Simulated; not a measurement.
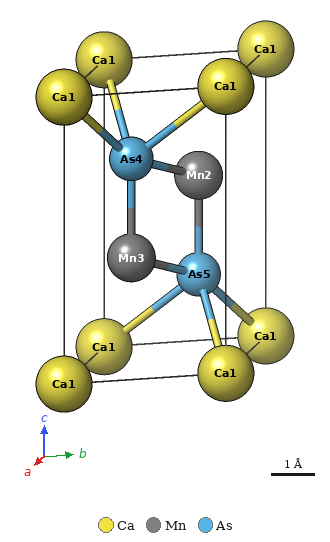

Figure 1. The structure (ball-and-stick view of the cell of the calculation, seen slightly off an axis; atoms are numbered from 1 in the order of the input). An atom can appear more than once, as a periodic image. Near neighbours in the periodic cell (some may lie outside the picture): Ca has 6 As at 2.99 Å; Mn has 4 As at 2.41 to 2.44 Å; As has 3 Ca at 2.99 Å and 4 Mn at 2.41 to 2.44 Å.

Single-point calculation, with input and output: CaMn2As2

The run: single-point calculation of CaMn2As2 (P-3m1, 5 atoms in the cell). Method and program: DFT r2SCAN, scalar-relativistic, plane waves, PAW, spin-polarised.

The structure derives from a Materials Project entry. It belongs to a series of runs on one base structure; here: the database's cell and atoms. Figures and captions count atoms from 1; the log counts them from 0 in places.

The input:
```yaml
crystal:
  lattice:
    - [4.0003377127, 0.0, 0.0]
    - [-2.0001688564, 3.4643940829, 0.0]
    - [0.0, 0.0, 6.995535]
  atoms:
    - { symbol: Ca, position: [0.0, 0.0, 0.0] }
    - { symbol: Mn, position: [0.33333333, 0.66666667, 0.615869], spin: 4.74 }
    - { symbol: Mn, position: [0.66666667, 0.33333333, 0.384131], spin: 4.74 }
    - { symbol: As, position: [0.66666667, 0.33333333, 0.729099] }
    - { symbol: As, position: [0.33333333, 0.66666667, 0.270901] }
basis:
  ecutwfc: 500
kpoints:
  mp_grid: { grid: [12, 12, 6] }
hamiltonian:
  xc: r2scan
scf:
  occupations: { method: gaussian, width: 0.1 }
output:
  forces: true
  stress: true
  eigenvalues: true
  populations: true
magnetization:
  spin_polarized: true
```

Launch command:
```bash
dft run input.yaml --threads 2 --pin off --max-ram 5120MiB --backend cpu --events-out ev --progress --plain --runs-dir out
```

Log:
```
Engine: dft, x86_64-unknown-linux-gnu
Pseudopotentials: kind: paw
Pseudopotential: Ca, paw, valence charge 10, recommended cutoff 500 eV (meta_gga), Ca.paw
Pseudopotential: Mn, paw, valence charge 15, recommended cutoff 500 eV (meta_gga), Mn.paw
Pseudopotential: As, paw, valence charge 15, recommended cutoff 500 eV (meta_gga), As.paw
Functional definition: r2SCAN
  parameter k0 = 0.174
  parameter k1 = 0.065
  parameter a1 = 4.9479
  exchange = r2scan_x(k0 = k0, k1 = k1, a1 = a1)
  correlation = r2scan_c
Crystal: 5 atoms, lattice volume = 96.949 Å³
Basis set: ecut = 500 eV, 2467 PW (Γ), exchange–correlation on 120×120×216 points (64 copies of the dense FFT grid, shifted against one another)
Bands: 48, of which v1, the nominal top of the filled ones, is band 35 counted from 1 (34 counted from 0)
Symmetry: 12 space group operations
Space group: P-3m1 (ITA 164), of the structure as read, at distance tolerance 4.6e-5 Å
Magnetic group: BNS 164.85 (UNI 1315), of the structure as read, at distance tolerance 4.6e-5 Å
k-points: 100 of 864
Non-local potential: Ca, projectors of the file, l = 0: 3, l = 1: 2, l = 2: 2
Non-local potential: Mn, projectors of the file, l = 0: 3, l = 1: 2, l = 2: 3, l = 3: 1
Non-local potential: As, projectors of the file, l = 0: 2, l = 1: 2, l = 2: 3, l = 3: 1
PAW form: soft (Blöchl's): semilocal exchange-correlation on the pseudo side does not see the compensation charge
PAW frozen core: Ca, regenerated for the run's functional (the file was generated under x = pbe(κ = 0.804, μ = 0.2195149727645171), c = pbe(β = 0.06672455060314922))
PAW frozen core: Mn, regenerated for the run's functional (the file was generated under x = pbe(κ = 0.804, μ = 0.2195149727645171), c = pbe(β = 0.06672455060314922))
PAW frozen core: As, regenerated for the run's functional (the file was generated under x = pbe(κ = 0.804, μ = 0.2195149727645171), c = pbe(β = 0.06672455060314922))
PAW one-centre angular grid: Ca, 302 points (default); XC on 160 Gauss nodes
PAW one-centre angular grid: Mn, 590 points (default); XC on 160 Gauss nodes
PAW one-centre angular grid: As, 590 points (default); XC on 160 Gauss nodes
Initial density: superposition of atomic densities (chi_scale 0.1, normalization cell, long waves kept (reshape's long-wave potential 0.10 eV rms))
Starting moments: Σ|m| = 9.48 μB on 2 of 5 sites
Initial wavefunctions: pseudopotential atomic-orbital guess
Functional: x = r2scan, c = r2scan; τ floored in thin density (d = 2e-4 eV/Å³)
SCF iter   1: F=—  HF=-19361.386717 eV  |F-HF|=—  |Δ(HF+E_count)|=         —  Δρ=2.59e-2 (↑2.58e-2 ↓2.59e-2)  dr2=5.22e0  dr2_τ=2.64e-2  dr2_m=3.68e-2  M=9.076 μB ∫|m|=9.230 μB  β_m=1.00  ethr=3.10e-3  ⟨swp⟩=9.9  Hψ=43985  notcnv=0
Mixer restart at iter 1: flushing history
preconditioner: auto → Kerker (q_TF=auto, 2.584 Å⁻¹)  [metal: Δε(μ)=0.006 eV  Ē_g=8.034 eV  σ=0.100 eV  W_gap=0.03  n_scr=34 (ndim 8)  ℏωp=19.2 eV  f_vac=0.000  D(μ)=2.36/eV (n_scr^D=22)]
spin=Collinear: Kerker preconditioning applied to the charge; magnetization (m = ρ↑ − ρ↓) channel mixes plain (no charge-response kernel on spin).
SCF iter   2: F=—  HF=-19361.608588 eV  |F-HF|=—  |Δ(HF+E_count)|=   2.22e-1  Δρ=1.89e-2 (↑1.69e-2 ↓1.89e-2)  dr2=2.54e0  dr2_τ=9.55e-3  dr2_m=7.91e-3  M=9.028 μB ∫|m|=9.233 μB  β_m=1.00  ethr=3.10e-3  ⟨swp⟩=2.1  Hψ=13194  notcnv=0  defer=592  κ⁻¹=1.0e0(r=1)
SCF iter   3: F=—  HF=-19361.886490 eV  |F-HF|=—  |Δ(HF+E_count)|=   2.78e-1  Δρ=7.12e-3 (↑6.50e-3 ↓7.12e-3)  dr2=2.40e-1  dr2_τ=9.23e-4  dr2_m=7.79e-3  M=8.811 μB ∫|m|=9.093 μB  β_m=1.00  ethr=3.10e-3  ⟨swp⟩=3.0  Hψ=15830  notcnv=0  defer=592  κ⁻¹=2.4e-2(r=2)
SCF iter   4: F=—  HF=-19362.004202 eV  |F-HF|=—  |Δ(HF+E_count)|=         —  Δρ=4.96e-3 (↑4.96e-3 ↓4.95e-3)  dr2=7.90e-2  dr2_τ=7.95e-4  dr2_m=4.51e-3  M=8.631 μB ∫|m|=8.909 μB  β_m=1.00  ethr=3.43e-4  ⟨swp⟩=2.6  Hψ=15850  notcnv=0  defer=716
Mixer restart at iter 4: flushing history
SCF iter   5: F=—  HF=-19362.018095 eV  |F-HF|=—  |Δ(HF+E_count)|=   1.39e-2  Δρ=3.78e-3 (↑3.50e-3 ↓3.78e-3)  dr2=6.27e-2  dr2_τ=3.96e-4  dr2_m=6.12e-4  M=8.594 μB ∫|m|=8.865 μB  β_m=1.00  ethr=1.13e-4  ⟨swp⟩=2.0  Hψ=11240  notcnv=0  defer=716  κ⁻¹=1.0e0(r=1)
SCF iter   6: F=—  HF=-19362.054760 eV  |F-HF|=—  |Δ(HF+E_count)|=   3.67e-2  Δρ=2.34e-3 (↑1.99e-3 ↓2.34e-3)  dr2=3.05e-2  dr2_τ=5.00e-5  dr2_m=4.66e-4  M=8.514 μB ∫|m|=8.786 μB  β_m=1.00  ethr=8.95e-5  ⟨swp⟩=2.1  Hψ=12815  notcnv=0  defer=716  κ⁻¹=1.6e-1(r=2)
SCF iter   7: F=—  HF=-19362.064325 eV  |F-HF|=—  |Δ(HF+E_count)|=   9.56e-3  Δρ=1.38e-3 (↑1.38e-3 ↓1.20e-3)  dr2=6.38e-3  dr2_τ=6.29e-5  dr2_m=1.35e-4  M=8.407 μB ∫|m|=8.702 μB  β_m=1.00  ethr=4.36e-5  ⟨swp⟩=2.2  Hψ=16885  notcnv=0  defer=746  κ⁻¹=3.0e-2(r=3)
SCF iter   8: F=—  HF=-19362.064761 eV  |F-HF|=—  |Δ(HF+E_count)|=   4.36e-4  Δρ=1.07e-3 (↑7.79e-4 ↓1.07e-3)  dr2=2.70e-3  dr2_τ=4.72e-5  dr2_m=8.84e-5  M=8.407 μB ∫|m|=8.708 μB  β_m=1.00  ethr=9.11e-6  ⟨swp⟩=1.9  Hψ=11658  notcnv=0  defer=746  κ⁻¹=5.3e-3(r=4)
SCF iter   9: F=—  HF=-19362.066083 eV  |F-HF|=—  |Δ(HF+E_count)|=   1.32e-3  Δρ=4.09e-4 (↑4.09e-4 ↓3.60e-4)  dr2=5.97e-4  dr2_τ=3.70e-6  dr2_m=5.80e-6  M=8.424 μB ∫|m|=8.719 μB  β_m=1.00  ethr=3.86e-6  ⟨swp⟩=2.0  Hψ=16840  notcnv=0  defer=747  κ⁻¹=5.4e-4(r=5)
SCF iter  10: F=—  HF=-19362.066884 eV  |F-HF|=—  |Δ(HF+E_count)|=   8.01e-4  Δρ=2.59e-4 (↑2.41e-4 ↓2.59e-4)  dr2=2.63e-4  dr2_τ=1.64e-6  dr2_m=6.45e-6  M=8.438 μB ∫|m|=8.726 μB  β_m=1.00  ethr=8.54e-7  ⟨swp⟩=2.0  Hψ=11752  notcnv=0  defer=747  κ⁻¹=2.9e-4(r=6)
SCF iter  11: F=—  HF=-19362.067271 eV  |F-HF|=—  |Δ(HF+E_count)|=   3.87e-4  Δρ=1.64e-4 (↑1.46e-4 ↓1.64e-4)  dr2=1.76e-4  dr2_τ=8.99e-7  dr2_m=5.86e-7  M=8.451 μB ∫|m|=8.737 μB  β_m=1.00  ethr=3.76e-7  ⟨swp⟩=2.0  Hψ=16225  notcnv=0  defer=747  κ⁻¹=2.0e-4(r=7)
SCF iter  12: F=—  HF=-19362.067382 eV  |F-HF|=—  |Δ(HF+E_count)|=   1.11e-4  Δρ=1.36e-4 (↑1.36e-4 ↓1.18e-4)  dr2=7.59e-5  dr2_τ=6.16e-7  dr2_m=5.70e-6  M=8.457 μB ∫|m|=8.743 μB  β_m=1.00  ethr=2.51e-7  ⟨swp⟩=2.0  Hψ=16122  notcnv=0  defer=747  κ⁻¹=1.6e-4(r=8)
SCF iter  13: F=—  HF=-19362.067379 eV  |F-HF|=—  |Δ(HF+E_count)|=   2.35e-6  Δρ=5.04e-5 (↑4.61e-5 ↓5.04e-5)  dr2=7.19e-6  dr2_τ=3.70e-8  dr2_m=1.17e-6  M=8.454 μB ∫|m|=8.742 μB  β_m=1.00  ethr=1.08e-7  ⟨swp⟩=2.0  Hψ=16599  notcnv=0  defer=747  κ⁻¹=3.1e-5(r=8)
SCF iter  14: F=—  HF=-19362.067383 eV  |F-HF|=—  |Δ(HF+E_count)|=   3.53e-6  Δρ=2.88e-5 (↑2.48e-5 ↓2.88e-5)  dr2=2.74e-6  dr2_τ=1.93e-8  dr2_m=5.77e-8  M=8.454 μB ∫|m|=8.741 μB  β_m=1.00  ethr=1.03e-8  ⟨swp⟩=2.0  Hψ=12191  notcnv=0  defer=747  κ⁻¹=2.2e-5(r=8)
SCF iter  15: F=—  HF=-19362.067385 eV  |F-HF|=—  |Δ(HF+E_count)|=   1.91e-6  Δρ=1.95e-5 (↑1.95e-5 ↓1.56e-5)  dr2=9.40e-7  dr2_τ=5.72e-9  dr2_m=9.44e-8  M=8.454 μB ∫|m|=8.740 μB  β_m=1.00  ethr=3.92e-9  ⟨swp⟩=2.0  Hψ=16594  notcnv=0  defer=747  κ⁻¹=4.2e-5(r=8)
SCF iter  16: F=—  HF=-19362.067385 eV  |F-HF|=—  |Δ(HF+E_count)|=   2.11e-7  Δρ=1.06e-5 (↑1.06e-5 ↓9.12e-6)  dr2=1.94e-7  dr2_τ=2.04e-9  dr2_m=3.94e-8  M=8.453 μB ∫|m|=8.740 μB  β_m=1.00  ethr=1.34e-9  ⟨swp⟩=2.0  Hψ=15616  notcnv=0  defer=747  κ⁻¹=1.5e-5(r=8)
SCF iter  17: F=-19362.067385 eV  HF=-19362.067385 eV  |F-HF|=4.67e-8  |Δ(HF+E_count)|=   2.41e-7  Δρ=8.75e-6 (↑5.73e-6 ↓8.75e-6)  dr2=9.44e-8  dr2_τ=1.78e-9  dr2_m=1.80e-8  M=8.452 μB ∫|m|=8.740 μB  ethr=1.43e-10  ⟨swp⟩=10.8  Hψ=42468  notcnv=0
SCF 1 converged in 17 iterations: F = -19362.067385 eV  dr2 = 9.44e-8
  greatest PAW one-centre occupation: 1.004 electrons in one spin orbital (limit 2), on the Mn atom at site 2 (counted from 0), in its partial waves of l = 1
```

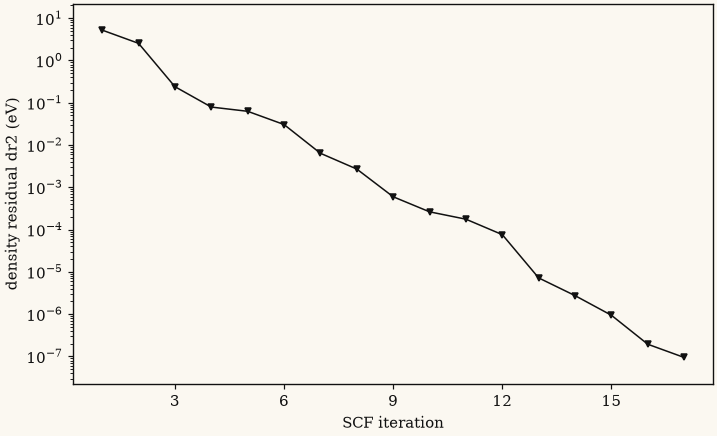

Figure 2. Convergence of the self-consistent field: density residual dr2 against the SCF iteration. The residual falls at every step.

```
WARN: an SCF from antiferromagnetic starting moments (0.00, -4.74, 4.74, 0.00, 0.00 Bohr magnetons, atom by atom) was not made, by what the run has read of turns of its moments that order reads lower: the deck asks for what bars it, or types moments that do (magnetization.spin_polarized, in the input reference, names some of the keys), or the run goes by scf.lower_state_search: light, the default, which as a rule tries one only behind a close that has lost an order of both signs, or on which an open d or half-filled 4f shell of a PAW file has lost a moment that was set nearer to Hund's than to what is left; or, under a Hubbard U, one that names an f shell that the input leaves bare beside given moments, or a larger moment for a shell of low spin that is given one. standard, with a start from the atoms, tries one behind each close (in a relaxation, ahead of its steps or at their end). To set out from that order, type those moments (crystal.atoms[].spin; where shells were raised to Hund's moment, beside crystal.symmetry.detect: false) under scf.lower_state_search: light. The bands of the close that named these starting moments, or of the one ahead of a search that led to it (under cold or Methfessel-Paxton smearing those of the Gaussian ahead of it) read a cost of -1630.83 meV for the turn to them, carried on from a small turn (-1630.83 by the pairs of d shells alone)
this state was not tested for a lower state beside it, because the mixer in use, unlike msr1, does not test its closes by its own steps (another_mixer; see scf.mixing.algorithm and scf.lower_state_search)
SCF converged after 17 iterations
Magnetization: 8.4522 μB (39.2261 up, 30.7739 down)
Absolute magnetization: 8.7405 μB (∫|ρ↑−ρ↓|, with the PAW one-centre terms)
Spin contamination: 0.2161 ħ² per cell (⟨S²⟩ above its minimum at these occupations)
Per-site moments (μB) at R_I (Å): [(0.07396320772241537, 1.2323763316485457), (3.751501457514293, 0.9954597336255), (3.751501457514294, 0.9954597336255), (-0.03651207557342697, 0.9954597336255), (-0.0365120755734268, 0.9954597336255)]
Free energy (F): -19362.067385 eV
Harris-Foulkes:  -19362.067385 eV  (|F-HF|=4.67e-8)
Internal energy: -19362.050665 eV  (E = F + TS)
E sigma→0 (E₀):  -19362.059025 eV
Entropy (-TS):   -0.016721 eV (-3.344 meV/atom)
Fermi energy:    11.703823 eV
--- Per-component energies (eV) ---
  E_band       = -1181.599122
  E_kinetic    = 1095.669898
  E_local      = -9468.407493  (includes V_loc(G=0)·N_el)
  E_nonlocal   = -774.513981
  E_hartree    = 4438.039066
  E_xc         = -506.057206
  E_vxc        = -686.893272  (∫ρ·V_xc dr)
  E_paw        = -7190.189437  (= ΣΔE_a)
  E_vpaw       = -265.768515  (= ΣTr[D̂ρ^β])
  E_aug_tail   = -0.000023  (compensation charges beyond the density's cutoff)
  E_vtau       = 42.238461  (kinetic-family band-sum trace: ∫τ·v_τ [+ j·A + Jᵃ·Aᵃ] dr)
  E_ewald      = -6952.889922
  E_core_change = -3.701567  (= ΣΔE_core)
  E_smearing   = -0.016721  (= −TS)
  E_closure    = -0.000000  (closes the sum)
  Σ components = -19362.067385   (vs F -19362.067385, Δ=0.00e0)
--- Forces (eV/Å), atoms counted from 1 ---
  atom   1  Ca    -0.00000000     0.00000000     0.00000000
  atom   2  Mn    -0.00000000     0.00000000     0.77785750
  atom   3  Mn     0.00000000    -0.00000000    -0.77785750
  atom   4  As    -0.00000000    -0.00000000     1.55688521
  atom   5  As     0.00000000     0.00000000    -1.55688521
  max |Σ_I F_I| component: 4.44e-16 eV/Å
--- Stress (GPa, compression-positive) ---
        9.471179      -0.000000      -0.000000
       -0.000000       9.471179      -0.000000
       -0.000000      -0.000000      12.155237
  P = ⅓ Tr σ = 10.3659 GPa (103.659 kbar)
--- Band table (eV; the first three rows and the last of 200) ---
  k-point 0 ↑: bands = ["-73.5688", "-73.5536", "-41.0902", "-41.0902", "-41.0607", "-41.0453", "-41.0453", "-41.0188", "-31.2215", "-24.3853", "-24.3853", "-24.3852", "-24.3852", "-24.3808", "-24.3795", "-24.3664", "-24.3664", "-24.3658", "-24.3658", "-11.4176", "-11.3494", "-11.3494", "-1.4439", "-0.2529", "5.7839", "6.6330", "6.6330", "6.7109", "6.7862", "6.7862", "8.0066", "8.0066", "8.5513", "8.7322", "8.7322", "11.6812", "11.6812", "12.7889", "13.1946", "13.1946", "13.4248", "14.3945", "14.9039", "14.9039", "14.9178", "15.6090", "15.6090", "17.8136"]
  k-point 1 ↑: bands = ["-73.5688", "-73.5536", "-41.0902", "-41.0902", "-41.0607", "-41.0453", "-41.0453", "-41.0188", "-31.2215", "-24.3853", "-24.3853", "-24.3852", "-24.3852", "-24.3809", "-24.3794", "-24.3663", "-24.3663", "-24.3659", "-24.3659", "-11.4178", "-11.3494", "-11.3494", "-1.3939", "-0.3280", "5.8041", "6.6177", "6.6177", "6.7970", "6.7970", "6.8057", "8.0215", "8.0215", "8.5486", "8.7249", "8.7249", "11.7414", "11.7414", "12.0139", "13.0066", "13.0066", "14.1922", "14.5491", "14.8970", "14.9603", "14.9603", "15.7802", "15.7802", "17.8602"]
  k-point 2 ↑: bands = ["-73.5688", "-73.5536", "-41.0902", "-41.0902", "-41.0607", "-41.0453", "-41.0453", "-41.0188", "-31.2215", "-24.3853", "-24.3853", "-24.3852", "-24.3852", "-24.3809", "-24.3794", "-24.3663", "-24.3663", "-24.3659", "-24.3659", "-11.4182", "-11.3494", "-11.3494", "-1.2680", "-0.5030", "5.8387", "6.5916", "6.5916", "6.8144", "6.8144", "7.0199", "8.0512", "8.0512", "8.5437", "8.7102", "8.7102", "11.2509", "11.9189", "11.9189", "12.6258", "12.6258", "14.3541", "14.8086", "14.9806", "14.9806", "15.6268", "16.2762", "16.2762", "17.7850"]
  k-point 99 ↓: bands = ["-68.1562", "-68.1562", "-35.7417", "-35.7417", "-35.6933", "-35.6411", "-35.6411", "-35.6212", "-31.1485", "-24.3903", "-24.3903", "-24.3902", "-24.3897", "-24.3718", "-24.3718", "-24.3696", "-24.3696", "-24.3695", "-24.3689", "-11.3497", "-11.3497", "-11.3222", "0.0893", "0.0893", "6.9014", "6.9014", "7.4744", "7.5168", "8.8567", "8.8567", "11.1855", "12.0194", "12.0194", "12.0582", "12.9216", "13.4391", "13.4391", "14.1439", "14.1439", "15.0428", "15.7903", "15.7903", "16.1096", "17.4602", "17.4602", "18.2995", "18.2995", "18.5025"]
--- Löwdin populations: 5 sites ---
  site symbol       q [e]    m [muB]
     0     Ca      8.4027     0.0233
     1     Mn     14.1517     4.0903
     2     Mn     14.1517     4.0903
     3     As     16.2664     0.0448
     4     As     16.2664     0.0448
  spilling = 0.010871 (of n_electrons = 70.000000)
```

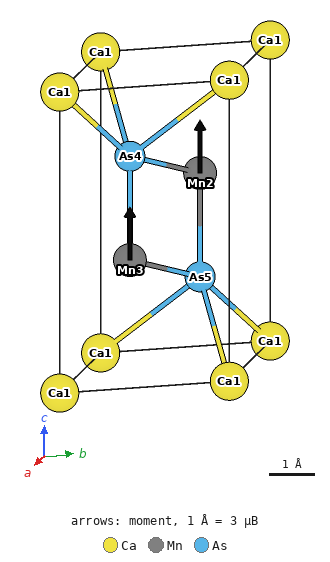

Figure 3. Magnetic moments of the sites as black arrows (ball-and-stick view of the cell of the calculation, seen slightly off an axis; atoms are numbered from 1 in the order of the input); small moments hardly show. The run is collinear, so the axis drawn is arbitrary. Site moments: Mn2, Mn3 (3.75 μB); Ca1 (0.07 μB). They are counted near the atoms and needn't add up to the moment of the cell.

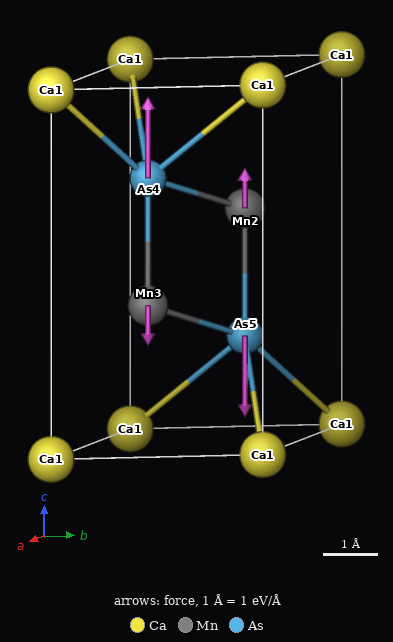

Figure 4. Forces on the atoms as pink arrows (ball-and-stick view of the cell of the calculation, seen slightly off an axis; atoms are numbered from 1 in the order of the input). The largest act on As4, As5 (1.56 eV/Å); Mn2, Mn3 (0.78 eV/Å). The geometry is not a stationary point of this energy.

Key numbers:

```tsv
quantity	value
outcome	converged
space group (tolerance 0.01 Å)	P-3m1 (164)
electrons treated	70
free energy	−19362.0674 eV
Fermi energy	11.704 eV
gap on the k-point mesh	none (metallic)
net moment of the cell	8.45 μB
integrated absolute moment	8.74 μB
pressure	10.37 GPa
largest force (length of the vector)	1.557 eV/Å
hardware	2 threads of Intel Xeon @ 2.50GHz (Skylake/Cascade Lake), 189 GiB of memory available, shared host
wall time	3.2 min (CPU time 6 min)
peak memory	1.2 GiB
```

Remarks:

The electronic state found may not be the lowest one. Warnings of the run: another magnetic order may lie lower; the state was not tested for a lower one. The cell is under a pressure of 10.4 GPa at this level, so it is not at its equilibrium volume.
